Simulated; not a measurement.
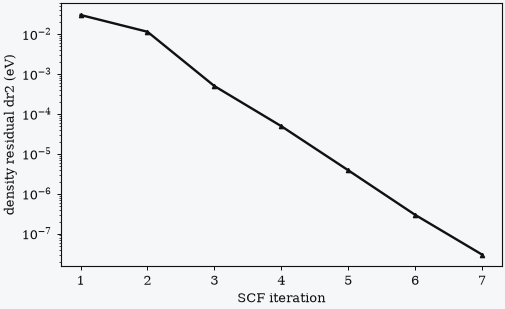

The plot shows the SCF iterations of a calculation: density residual dr2. The starting density is a sum of atomic densities corrected by a trained network.

Zr2PbO (8 atoms in the cell), run with an electronic-structure code.

```
crystal:
  lattice:
    - [4.3028000272, 0.0, 0.0]
    - [0.0, 4.3028000272, 0.0]
    - [0.0, 0.0, 8.3440768067]
  atoms:
    - { symbol: Zr, position: [0.0, 0.0, 0.0] }
    - { symbol: Zr, position: [0.5, 0.5, 0.0] }
    - { symbol: Zr, position: [0.0, 0.5, 0.6665207368] }
    - { symbol: Zr, position: [0.5, 0.0, 0.3334792632] }
    - { symbol: Pb, position: [0.0, 0.5, 0.3086071166] }
    - { symbol: Pb, position: [0.5, 0.0, 0.6913928834] }
    - { symbol: O, position: [0.0, 0.5, 0.9369763843] }
    - { symbol: O, position: [0.5, 0.0, 0.0630236157] }
basis:
  ecutwfc: 420
kpoints:
  mp_grid: { grid: [10, 10, 6] }
hamiltonian:
  xc: pbe
scf:
  occupations: { method: gaussian, width: 1.0 }
  max_iter: 60
output:
  forces: true
  eigenvalues: true
  stress: true
```

Command:
```bash
dft run input.yaml --threads 1 --pin off --max-ram 2560MiB --backend cpu --events-out ev --progress --plain --runs-dir out
```

Was self-consistency reached?

Answer. It converged, after 7 iterations. The residual falls at every step.

Is anything amiss with this input?

Answer. The input holds a fault (a smearing of electronvolts). The SCF closed all the same, which doesn't make the results meaningful for the real system.

Timing: the run behind this (8 atoms in its input) took 99 s on one thread of AMD EPYC (Zen 3), with a peak memory of 0.79 GiB. The host was shared with other jobs. The program was a development build.
